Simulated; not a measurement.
## The substitutional impurity B_C in C (Fd-3m) at charge 0

Aim: the structure, spin and electronic states of B_C in C (Fd-3m) with charge 0. The model is a cell of 128 host atoms with 1 C taken out and 1 B put in.

Calculated with an electronic-structure code; plane-wave PAW DFT, PBEsol; relaxation and single points of a defect supercell.

**1. Set-up**

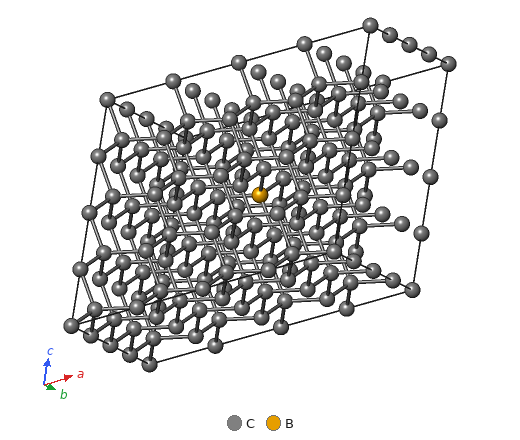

The cell as given, slightly off an axis (carbon grey, boron orange). Bonds to atoms that aren't drawn are left out. Some periodic images of atoms are drawn too.

The cell holds 128 atoms: 127 C and 1 B. Its edges and angles: a = 10.052 Å, b = 10.052 Å, c = 10.052 Å, α = 60.0°, β = 60.0°, γ = 60.0°. It derives from C (space group Fd-3m). Nearest the centre at fractional (0.500, 0.500, 0.500): B85 at 0.00 Å, C86 at 1.54 Å, C54 at 1.54 Å, C78 at 1.54 Å, C84 at 1.54 Å, C53 at 2.51 Å, C55 at 2.51 Å, C83 at 2.51 Å.

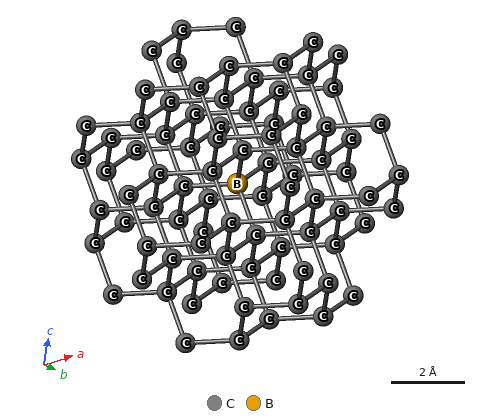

The atoms within 5 Å of the centre.

The host's dielectric constants go in as inputs: 5.87 for the electrons alone, 5.87 with the ions, from a response run on this crystal (DFPT, PBEsol) at that run's own cell.

The cell's shortest repeat is 10.1 Å.

The run is spin-polarised, with the moment locked to 1 μB.

**2. Geometry, PBEsol**

Random displacements of about 0.05 Å break the site symmetry at the start, so that the relaxation can reach a distorted minimum if there is one. Forces are taken at one point at (¼, ¼, ¼). The electron count is odd, so at least one spin is unpaired; this run locks the moment at 1 μB.

Input file q0_M1.relax/input.yaml:

```yaml
crystal:
  lattice:
    - [0.0, 1.77688093, 1.77688093]
    - [1.77688093, 0.0, 1.77688093]
    - [1.77688093, 1.77688093, 0.0]
  atoms:
    - { symbol: C, position: [0.0, 0.0, 0.0] }
    - { symbol: C, position: [0.25, 0.25, 0.25] }
  supercell: [4, 4, 4]
  defects: [{ substitution: { at: 84, symbol: B } }]
basis:
  ecutwfc: 420
  xc_grid: 2
hamiltonian:
  xc: pbesol
  pseudopotentials: { kind: paw, paw: { folder: soft_1 }, xc_functional: pbe }
kpoints:
  mp_grid: { grid: [1, 1, 1], shift: [0.25, 0.25, 0.25] }
magnetization:
  spin_polarized: true
  initial_magnetization: 1
  spin_locking: { lock_magnetization: hard }
scf:
  occupations: { method: fixed }
  max_iter: 60
output:
  forces: true
  charged_corrections: { epsilon: 5.87, static_epsilon: 5.87 }
relax:
  f_tol: 0.02
  max_steps: 80
  random_displacement: { amplitude: 0.05, seed: 2411 }
checkpoint:
  write: "../q0_M1.relax.run"
  compress: false
  write_wavefunctions: true
  write_every: 100000
```

The run is started by

```sh
dft run input.yaml --threads 4 --pin off --max-ram 7536MiB --backend cpu --events-out ev --progress --plain --runs-dir out
```

Numbers of over 12 decimals in the logs are rounded to 6 here.

The program printed:

```text
[... repeated set-up lines and file paths are left out, and long positions are rounded to six places ...]
Engine: dft, aarch64-unknown-linux-gnu
Pseudopotentials: kind: paw
Pseudopotential: C, paw, valence charge 4, recommended cutoff 420 eV (normal), soft_1/C.paw
Pseudopotential: B, paw, valence charge 3, recommended cutoff 420 eV (normal), soft_1/B.paw
Functional definition: PBEsol
  exchange = pbesol_x
  correlation = pbesol_c
Crystal: 128 atoms, lattice volume = 718.100 Å³
Basis set: ecut = 420 eV, 14163 PW (Γ), exchange–correlation on 144×144×144 points (8 copies of the dense FFT grid, shifted against one another)
Bands: 384, of which v1, the nominal top of the filled ones, is band 256 counted from 1 (255 counted from 0)
Symmetry: 1 space group operations
k-points: 1
Non-local potential: C, projectors of the file, l = 0: 2, l = 1: 2, l = 2: 1
Non-local potential: B, projectors of the file, l = 0: 2, l = 1: 2, l = 2: 1
PAW form: soft (Blöchl's): semilocal exchange-correlation on the pseudo side does not see the compensation charge
PAW frozen core: C, regenerated for the run's functional, and the local potential with it (the file was generated under x = pbe(κ = 0.804, μ = 0.219515), c = pbe(β = 0.066725))
PAW frozen core: B, regenerated for the run's functional, and the local potential with it (the file was generated under x = pbe(κ = 0.804, μ = 0.219515), c = pbe(β = 0.066725))
PAW one-centre angular grid: C, 110 points (default); XC on 64 Gauss nodes
PAW one-centre angular grid: B, 110 points (default); XC on 64 Gauss nodes
Initial density: superposition of atomic densities (chi_scale 0.1, normalization cell, long waves kept (reshape's long-wave potential 0.12 eV rms))
Starting moments: Σ|m| = 1 μB on 128 of 128 sites
Initial wavefunctions: pseudopotential atomic-orbital guess
Functional: x = pbesol(κ = 0.804, μ = 0.123457), c = pbesol(β = 0.046)
SCF iter   1: F=—  HF=-31507.299650 eV  |F-HF|=—  |Δ(HF+E_count)|=         —  Δρ=7.08e-2 (↑7.08e-2 ↓7.01e-2)  dr2=1.06e2  dr2_m=7.33e-3  M=1.000 μB ∫|m|=1.001 μB  β_m=0.30  ethr=3.10e-3  ⟨swp⟩=4.0  Hψ=2610  notcnv=0  defer=238
preconditioner: auto → Resta (q_TF=auto, 2.578 Å⁻¹)  ε∞=4.3  [insulator: Δε(μ)=0.131 eV  Ē_g=17.215 eV  n_scr=180 (ndim 8)  ℏωp=31.3 eV  f_vac=0.000  ε∞_Penn≈4.3]
spin=Collinear: Resta preconditioning applied to the charge; magnetization (m = ρ↑ − ρ↓) channel mixes plain (no charge-response kernel on spin).
SCF iter   2: F=—  HF=-31488.094258 eV  |F-HF|=—  |Δ(HF+E_count)|=    1.92e1  Δρ=5.13e-2 (↑5.13e-2 ↓5.08e-2)  dr2=5.56e1  dr2_m=4.42e-3  M=1.000 μB ∫|m|=1.009 μB  β_m=0.65  ethr=3.10e-3  ⟨swp⟩=3.0  Hψ=1308  notcnv=0  defer=244
SCF iter   3: F=—  HF=-31466.747814 eV  |F-HF|=—  |Δ(HF+E_count)|=    2.13e1  Δρ=4.21e-3 (↑3.93e-3 ↓4.21e-3)  dr2=2.73e-1  dr2_m=4.07e-3  M=1.000 μB ∫|m|=1.049 μB  β_m=0.75  ethr=3.10e-3  ⟨swp⟩=3.5  Hψ=1061  notcnv=0  defer=247
SCF iter   4: F=—  HF=-31466.864524 eV  |F-HF|=—  |Δ(HF+E_count)|=   1.17e-1  Δρ=1.34e-3 (↑1.31e-3 ↓1.34e-3)  dr2=2.54e-2  dr2_m=1.60e-4  M=1.000 μB ∫|m|=1.053 μB  β_m=0.81  ethr=5.35e-5  ⟨swp⟩=3.0  Hψ=1304  notcnv=0  defer=253
SCF iter   5: F=—  HF=-31466.879343 eV  |F-HF|=—  |Δ(HF+E_count)|=   1.48e-2  Δρ=3.12e-4 (↑3.01e-4 ↓3.12e-4)  dr2=1.66e-3  dr2_m=9.07e-6  M=1.000 μB ∫|m|=1.057 μB  β_m=0.81  ethr=4.97e-6  ⟨swp⟩=2.0  Hψ=1014  notcnv=0  defer=253
SCF iter   6: F=—  HF=-31466.879560 eV  |F-HF|=—  |Δ(HF+E_count)|=   2.17e-4  Δρ=6.41e-5 (↑5.50e-5 ↓6.41e-5)  dr2=5.71e-5  dr2_m=1.91e-6  M=1.000 μB ∫|m|=1.059 μB  β_m=0.85  ethr=3.25e-7  ⟨swp⟩=2.0  Hψ=1160  notcnv=0  defer=251
SCF iter   7: F=-31466.879598 eV  HF=-31466.879599 eV  |F-HF|=6.85e-7  |Δ(HF+E_count)|=   3.92e-5  Δρ=1.45e-5 (↑1.42e-5 ↓1.45e-5)  dr2=3.77e-6  dr2_m=2.21e-8  M=1.000 μB ∫|m|=1.059 μB  ethr=1.96e-9  ⟨swp⟩=4.0  Hψ=1882  notcnv=0
SCF 1 converged in 7 iterations: F = -31466.879598 eV  dr2 = 3.77e-6
  greatest PAW one-centre occupation: 0.657 electrons in one spin orbital (limit 2), on the C atom at site 85 (counted from 0), in its partial waves of l = 0
relax step   1: F+E_penalty+E_count = -31466.87959832 eV  Δ(F+E_penalty+E_count) = +0.000e0 eV  max|allowed force component| = 3.901e0 eV/Å  Δτ_max = 0.0000 Å  (7 SCF iters, dr2 threshold 1.00e-5 eV, accepted)
[... the SCF cycles and remarks between the steps are left out from here to the last step ...]
relax step   2: F+E_penalty+E_count = -31472.90357853 eV  Δ(F+E_penalty+E_count) = -6.024e0 eV  max|allowed force component| = 1.791e0 eV/Å  Δτ_max = 0.0645 Å  (5 SCF iters, dr2 threshold 1.00e-4 eV, accepted)
relax step   3: F+E_penalty+E_count = -31474.10837208 eV  Δ(F+E_penalty+E_count) = -1.205e0 eV  max|allowed force component| = 5.153e-1 eV/Å  Δτ_max = 0.0424 Å  (5 SCF iters, dr2 threshold 1.00e-4 eV, accepted)
relax step   4: F+E_penalty+E_count = -31474.12353372 eV  Δ(F+E_penalty+E_count) = -1.516e-2 eV  max|allowed force component| = 1.813e-1 eV/Å  Δτ_max = 0.0112 Å  (4 SCF iters, dr2 threshold 2.20e-5 eV, accepted)
relax step   5: F+E_penalty+E_count = -31474.12485014 eV  Δ(F+E_penalty+E_count) = -1.316e-3 eV  max|allowed force component| = 4.138e-2 eV/Å  Δτ_max = 0.0041 Å  (4 SCF iters, dr2 threshold 2.72e-6 eV, accepted)
relax step   6: F+E_penalty+E_count = -31474.12510687 eV  Δ(F+E_penalty+E_count) = -2.567e-4 eV  max|allowed force component| = 3.490e-2 eV/Å  Δτ_max = 0.0012 Å  (5 SCF iters, accepted)
relax step   7: F+E_penalty+E_count = -31474.12597753 eV  Δ(F+E_penalty+E_count) = -8.707e-4 eV  max|allowed force component| = 1.130e-1 eV/Å  Δτ_max = 0.0054 Å  (6 SCF iters, accepted)
relax step   8: F+E_penalty+E_count = -31474.12653095 eV  Δ(F+E_penalty+E_count) = -5.534e-4 eV  max|allowed force component| = 1.254e-1 eV/Å  Δτ_max = 0.0028 Å  (5 SCF iters, dr2 threshold 9.08e-6 eV, accepted)
relax step   9: F+E_penalty+E_count = -31474.12760398 eV  Δ(F+E_penalty+E_count) = -1.073e-3 eV  max|allowed force component| = 4.890e-2 eV/Å  Δτ_max = 0.0030 Å  (4 SCF iters, dr2 threshold 1.57e-5 eV, accepted)
relax step  10: F+E_penalty+E_count = -31474.12780386 eV  Δ(F+E_penalty+E_count) = -1.999e-4 eV  max|allowed force component| = 2.191e-2 eV/Å  Δτ_max = 0.0020 Å  (5 SCF iters, accepted)
SCF iter   1: F=—  HF=-31474.128586 eV  |F-HF|=—  |Δ(HF+E_count)|=         —  Δρ=1.52e-4 (↑6.24e-5 ↓1.52e-4)  dr2=2.27e-4  dr2_m=2.31e-5  M=1.000 μB ∫|m|=1.048 μB  β_m=0.30  ethr=3.30e-7  ⟨swp⟩=4.0  Hψ=1341  notcnv=0  defer=250
SCF iter   2: F=—  HF=-31474.128554 eV  |F-HF|=—  |Δ(HF+E_count)|=   3.14e-5  Δρ=1.03e-4 (↑4.26e-5 ↓1.03e-4)  dr2=9.08e-5  dr2_m=1.10e-5  M=1.000 μB ∫|m|=1.048 μB  β_m=0.58  ethr=4.44e-8  ⟨swp⟩=1.5  Hψ=788  notcnv=0  defer=241
SCF iter   3: F=—  HF=-31474.127823 eV  |F-HF|=—  |Δ(HF+E_count)|=   7.31e-4  Δρ=1.36e-5 (↑6.33e-6 ↓1.36e-5)  dr2=1.40e-6  dr2_m=2.41e-7  M=1.000 μB ∫|m|=1.048 μB  β_m=0.64  ethr=1.78e-8  ⟨swp⟩=2.0  Hψ=900  notcnv=0  defer=241
iter 4 did not close the SCF: its close was put off for a magnetic moment that had not settled (scf_convergence_deferred on its scf_iter line)
SCF iter   4: F=-31474.127823 eV  HF=-31474.127823 eV  |F-HF|=2.06e-8  |Δ(HF+E_count)|=   2.12e-7  Δρ=2.02e-6 (↑1.98e-6 ↓2.02e-6)  dr2=6.57e-8  dr2_m=7.88e-9  M=1.000 μB ∫|m|=1.048 μB  β_m=0.72  ethr=1.96e-11  ⟨swp⟩=2.0  Hψ=2304  notcnv=0
iter 5 did not close the SCF: its close was put off for a magnetic moment that had not settled (scf_convergence_deferred on its scf_iter line)
SCF iter   5: F=-31474.127823 eV  HF=-31474.127823 eV  |F-HF|=9.09e-11  |Δ(HF+E_count)|=  6.11e-10  Δρ=5.50e-7 (↑5.50e-7 ↓5.46e-7)  dr2=4.18e-9  dr2_m=5.14e-10  M=1.000 μB ∫|m|=1.048 μB  β_m=0.83  ethr=1.29e-11  ⟨swp⟩=1.0  Hψ=1660  notcnv=0
SCF iter   6: F=-31474.127823 eV  HF=-31474.127823 eV  |F-HF|=8.00e-11  |Δ(HF+E_count)|=  7.06e-10  Δρ=1.12e-7 (↑7.67e-8 ↓1.12e-7)  dr2=2.06e-10  dr2_m=1.85e-11  M=1.000 μB ∫|m|=1.048 μB  ethr=1.00e-12  ⟨swp⟩=1.0  Hψ=1790  notcnv=0
SCF 11 converged in 6 iterations: F = -31474.127823 eV  dr2 = 2.06e-10
relax step  11: F+E_penalty+E_count = -31474.12782259 eV  Δ(F+E_penalty+E_count) = -1.873e-5 eV  max|allowed force component| = 7.276e-3 eV/Å  Δτ_max = 0.0012 Å  (6 SCF iters, accepted)
NSCF: frozen V_eff on 1 k-points
the band table was solved once a step of the walk had ended and its energy, with any forces and stress, was formed, with the checks that follow a solve (3732 applications of the Hamiltonian). They found nothing against the state; [...]
SCF converged after 6 iterations
Stability checked in part: among states of this total moment the steps that led to this state did not find it unstable. No probe was made; neither looks for a lower state of another moment (fixed_total_moment; see scf.lower_state_search)
Magnetization: 1.0000 μB (256.0000 up, 255.0000 down)
Absolute magnetization: 1.0499 μB (∫|ρ↑−ρ↓|, with the PAW one-centre terms)
Spin contamination: 0.0001 ħ² per cell (⟨S²⟩ above its minimum at these occupations)
Per-site moments (μB) at R_I (Å): [(0.00228721, 0.634288), (0.00331441, 0.634202), (0.00267068, 0.634165), [... 125 left out ...]
Free energy (F): -31474.127823 eV
Harris-Foulkes:  -31474.127823 eV  (|F-HF|=8.00e-11)
Internal energy: -31474.127823 eV  (E = F + TS)
E sigma→0 (E₀):  -31474.127823 eV
Fermi energy:    13.504890 (↑ 13.504890, ↓ 13.406719) eV
--- Per-component energies (eV) ---
  E_band       = 2279.441449
  E_kinetic    = 11500.919809
  E_local      = -6962.041762  (includes V_loc(G=0)·N_el)
  E_nonlocal   = 2925.855399
  E_hartree    = 1660.823793
  E_xc         = -6062.880218
  E_vxc        = -7509.608284  (∫ρ·V_xc dr)
  E_paw        = -12279.392638  (= ΣΔE_a)
  E_vpaw       = -997.333908  (= ΣTr[D̂ρ^β])
  E_aug_tail   = 0.002608  (compensation charges beyond the density's cutoff)
  E_ewald      = -22260.109286
  E_core_change = 2.694473  (= ΣΔE_core)
  E_smearing   = -0.000000  (= −TS)
  E_closure    = -0.000000  (closes the sum)
  Σ components = -31474.127823   (vs F -31474.127823, Δ=0.00e0)
--- Forces (eV/Å), atoms counted from 1 ---
  atom   1  C      0.00224627     0.00215042    -0.00240804
  atom   2  C     -0.00142634     0.00024626    -0.00295934
  [... 50 atoms left out ...]
  atom  53  C     -0.00088571    -0.00369961     0.00271024
  atom  54  C      0.00135778    -0.00404690     0.00162846
  atom  55  C      0.00391033    -0.00281059     0.00100700
  [... 5 atoms left out ...]
  atom  61  C     -0.00070216    -0.00094292     0.00203609
  [... 16 atoms left out ...]
  atom  78  C     -0.00727636     0.00261171     0.00139387
  atom  79  C      0.00308974     0.00060012    -0.00052179
  [... 4 atoms left out ...]
  atom  84  C     -0.00422431    -0.00196093     0.00428287
  atom  85  B      0.00045985    -0.00416685     0.00475341
  atom  86  C      0.00091842     0.00126398     0.00661004
  atom  87  C      0.00339527    -0.00051639     0.00332078
  [... 41 atoms left out ...]
  max |Σ_I F_I| component: 3.69e-6 eV/Å
--- Band table (eV) ---
  k-point 0 ↑: bands = ["-8.0752", "-7.2102", "-6.6553", "-6.6552", [... 376 left out ...] "24.4609", "24.4759", "24.5065", "24.5181"]
  k-point 0 ↓: bands = ["-8.0644", "-7.1991", "-6.6440", "-6.6437", [... 376 left out ...] "24.4754", "24.4936", "24.5157", "24.5272"]
--- Relaxed structure (11 steps of the walk, 11 accepted, 0 SCFs on fresh bases) ---
  F+E_penalty+E_count = -31474.12782259 eV   max|allowed force component| = 7.276e-3 eV/Å
  atoms:
    - { symbol: C, position: [0.000161, -0.000228, -0.000204] }
    - { symbol: C, position: [0.062350, 0.062444, 0.062469] }
    [... 50 atoms left out ...]
    - { symbol: C, position: [0.249548, 0.500175, 0.500265] }
    - { symbol: C, position: [0.306157, 0.564257, 0.564345] }
    - { symbol: C, position: [0.250038, 0.499885, 0.749571] }
    [... 5 atoms left out ...]
    - { symbol: C, position: [0.250019, 0.749501, 0.499976] }
    [... 16 atoms left out ...]
    - { symbol: C, position: [0.562938, 0.307516, 0.564779] }
    - { symbol: C, position: [0.501092, 0.248120, 0.750018] }
    [... 4 atoms left out ...]
    - { symbol: C, position: [0.562947, 0.564699, 0.307584] }
    - { symbol: B, position: [0.502094, 0.499205, 0.499309] }
    - { symbol: C, position: [0.563478, 0.564120, 0.564206] }
    - { symbol: C, position: [0.501089, 0.500191, 0.749832] }
    [... 41 atoms left out ...]
```

It took 4.9 min on 4 threads of Arm Neoverse V1, shared host; peak memory 3.3 GiB.

Step by step:

```csv
step,energy less that of the first step (eV),largest force component (eV/Å)
1,0.0000,3.9005
2,-6.0240,1.7907
3,-7.2288,0.5153
4,-7.2439,0.1813
5,-7.2453,0.0414
6,-7.2455,0.0349
7,-7.2464,0.1130
8,-7.2469,0.1254
9,-7.2480,0.0489
10,-7.2482,0.0219
11,-7.2482,0.0073
```

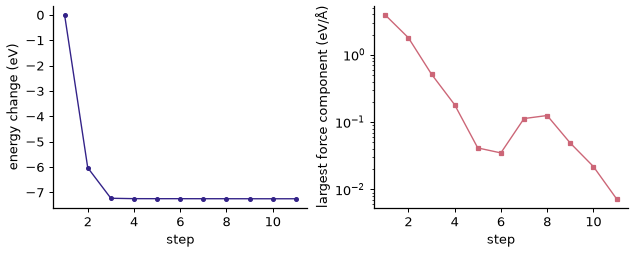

Energy and largest force along the relaxation.

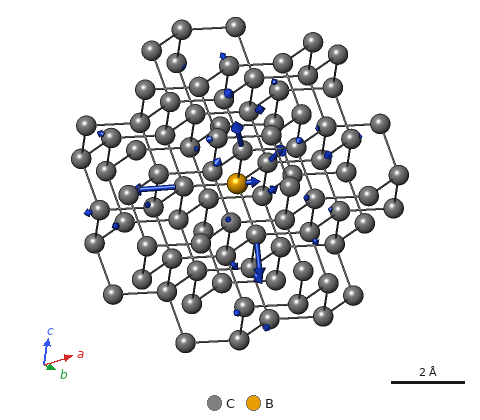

Displacements in the relaxation from the typed sites near the centre, exaggerated, the mean shift taken out; the longest in the cell stands for 0.05 Å.

The atoms that moved most (Å, from the sites as typed, ahead of the random displacement, the mean shift of all atoms taken out):

```
atom      dx      dy      dz  length
 C54   0.028  -0.031  -0.032   0.052
 C78  -0.017   0.020  -0.031   0.041
 C84  -0.017  -0.031   0.020   0.041
 C86   0.026   0.020   0.019   0.038
 B85  -0.009   0.011   0.010   0.017
 C79  -0.011   0.008  -0.005   0.015
 C91  -0.011  -0.005   0.008   0.015
 C93   0.002   0.010   0.007   0.013
```

The largest force component ends at 0.0073 eV/Å, within the tolerance of 0.02 eV/Å. The energy fell by 7.25 eV, counted from the randomly displaced start.

Neighbours of B85 at the end:

| atom | distance (Å) |
| --- | --- |
| C86 | 1.569 |
| C78 | 1.573 |
| C84 | 1.574 |
| C54 | 1.608 |
| C109 | 2.507 |
| C115 | 2.507 |
| C117 | 2.508 |
| C87 | 2.518 |
| C93 | 2.518 |
| C77 | 2.520 |
| C83 | 2.521 |
| C79 | 2.522 |
| C91 | 2.522 |
| C55 | 2.525 |
| C61 | 2.525 |
| C53 | 2.529 |

(Part 1 of 2 ends here.)

[Logs are printed without paths, hosts, clocks, repeated set-up lines and the standing remarks that a program may print on its own settings, such as how far it seeks lower states.]

[Hosts, paths, dates, database ids (printed as entryN), source tags and the programs' standing remarks are cut or masked in the printed files.]

[A defect's name tells the site on which it was built; relaxed atoms can leave that site.]

[For some hosts the program warned that the k-mesh of the response run may be too coarse for force constants and the static dielectric constant; such warnings are not shown here.]
